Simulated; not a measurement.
# ZrNH₃ (singlet): trial inputs and their diagnosis at a displaced geometry (v2)

2 inputs are run for ZrNH₃ (singlet) as typed; the log has to tell whether the result can be used and what must change.

The runs use an electronic-structure code, Gaussian basis; the settings change from run to run.

15 further runs of the same task are left out: 7 that didn't finish, 8 set aside as unsound or not needed.

### 1 The system

The geometry is a PBE0/def2-TZVP stationary point (not a proven minimum) with its atoms shifted at random (size 0.100 Å). No spin-orbit coupling is included. Elements past krypton take def2 core potentials.

5 atoms, charge 0, spin multiplicity 1.

Atoms are counted from 1 here; the program's logs count them from 0.

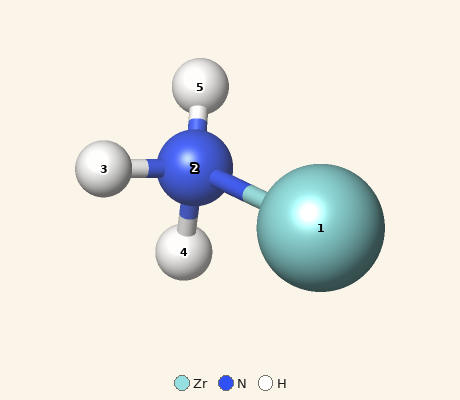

The geometry (zirconium light teal, nitrogen blue, hydrogen white); atoms are numbered from 1 in the order of the file.

### 2 Try 1

File in.yaml:

```yaml
crystal:
  periodic: [false, false, false]
  atoms:
    - {symbol: Zr, position_ang: [0.023210, 0.001182, 0.361645]}
    - {symbol: N, position_ang: [-0.141665, 0.014695, -1.869786]}
    - {symbol: H, position_ang: [-0.064948, -1.017166, -2.104563]}
    - {symbol: H, position_ang: [0.846597, 0.362656, -2.270059]}
    - {symbol: H, position_ang: [-0.913611, 0.343364, -2.372942]}
basis:
  gaussian: {orbitals: def2-mTZVP}
magnetization: {spin_polarized: false}
correlation: {method: ccsd_t, frozen_orbitals: {Zr: 0}}
output: {forces: true}
```

On the command line:

```sh
dft run in.yaml --threads 1 --pin off --events-out ev --progress --plain --max-ram 2393MiB
```

Log:

```text
Functional definition: HF
  name "HF"
  cite "Fock, Z. Phys. 61, 126 (1930) doi:10.1007/BF01340294"
  parent pbe
  exchange = exact_x
  correlation = 0
Error: "frozen_orbitals" has no count for N
```

Run time: 0.03 s. Hardware: 1 thread of Arm Neoverse V2, shared host.

Diagnosis: The run was refused. The frozen-orbital counts are incomplete or too large. Cure: leave frozen_orbitals out, or give each element a count that its core has.

### 3 Try 2

File in.yaml:

```yaml
crystal:
  periodic: [false, false, false]
  atoms:
    - {symbol: Zr, position_ang: [0.023210, 0.001182, 0.361645]}
    - {symbol: N, position_ang: [-0.141665, 0.014695, -1.869786]}
    - {symbol: H, position_ang: [-0.064948, -1.017166, -2.104563]}
    - {symbol: H, position_ang: [0.846597, 0.362656, -2.270059]}
    - {symbol: H, position_ang: [-0.913611, 0.343364, -2.372942]}
basis:
  gaussian: {orbitals: def2-mTZVP, fitting: {mean_field: def2-universal-jkfit}}
magnetization: {spin_polarized: false, initial_magnetization: 1}
hamiltonian: {xc: {name: PBE0}}
correlation: {method: bccd_t, electrons: valence, diis_vectors: 4}
```

Launched as before.

Log:

```text
Error: a molecule whose nuclei and cores have a total charge of 22 cannot have a net charge of 0 together with 1 unpaired electrons
```

Run time: 0.03 s. Hardware: 1 thread of Arm Neoverse V2, shared host.

**Diagnosis.** The run was refused. The number of unpaired electrons doesn't fit the electron count. To mend it, make charge and initial_magnetization agree.

### 4 How the runs ended

```csv
try,level,ended,cause,time
1,CCSD(T) on RHF/def2-mTZVP,refused,the frozen-orbital counts are incomplete or too large,0.03 s
2,BCCD(T)/def2-mTZVP,refused,the number of unpaired electrons doesn't fit the electron count,0.03 s
```

2 refused.
